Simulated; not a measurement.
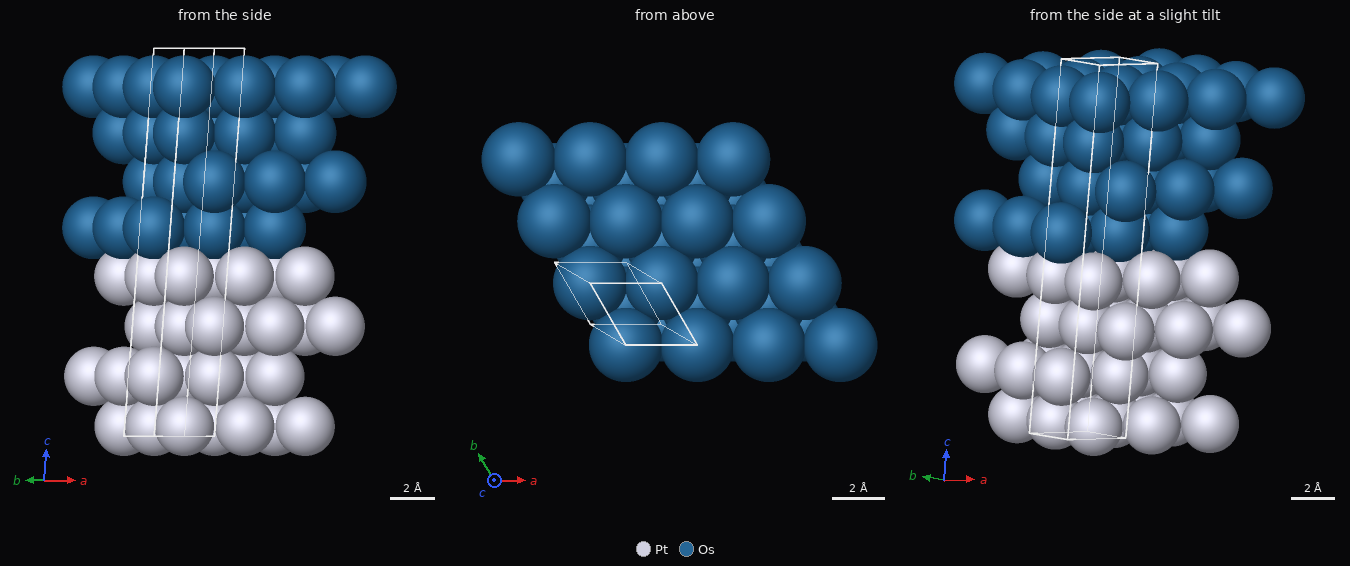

A space-filling picture of a periodic stack of two materials, seen from the side, from above and from the side at a slight tilt; the box is the simulation cell in a reduced setting, and 3×3 cells are drawn in the plane (a layer on the cell's face shows at both ends).

Describe the two parts of the stack.

Pt (1 1 1) (Fm-3m, 4 atoms) and Os (1 1 1) (Fm-3m, 4 atoms).

Give the in-plane cell and the period of the stack.

The in-plane vectors are 2.77 and 2.77 Å long, those of Pt, to which Os is strained; the stack repeats after 17.8 Å.

The atoms and the stacking vector were relaxed with DFT PBEsol, scalar-relativistic, plane waves, PAW, the in-plane cell held. The two parents, named as they started, are listed structures, not always the stable forms, and thin layers can change their stacking on relaxation.

Timing: the PBEsol cell relaxation behind this (8 atoms in its input) took 18 min (wall time) on one thread (processor not recorded). The program was a development build.
